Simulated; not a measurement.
# How the atoms of LiVO₂ vibrate

LiVO₂ in the trigonal space group R3̄m, with a = 2.939 Å and c = 14.460 Å. The arrows show how the atoms move in two of the vibrations at the zone centre; half a period later all arrows turn round. Modes computed with PBEsol+U by linear response, at the computed lattice constants.

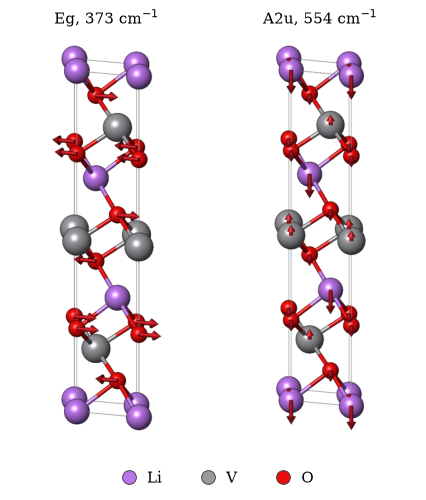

The Eg mode at 373 cm⁻¹ is twofold, so the motion can also point elsewhere; in it only O atoms move. It absorbs no infrared light. The A2u mode at 554 cm⁻¹: V has 40 % of the kinetic energy. It absorbs infrared light.

The run is spin-polarised and ferromagnetic; other magnetic orders weren't compared here.

Cost of the run (DFPT phonons, PBEsol+U, spin-polarised, LiVO2, 4 atoms, k-mesh 12×12×12, cutoff 420 eV): 6 min of wall time on 2 threads of Intel Xeon Platinum 8488C (Sapphire Rapids), shared host.
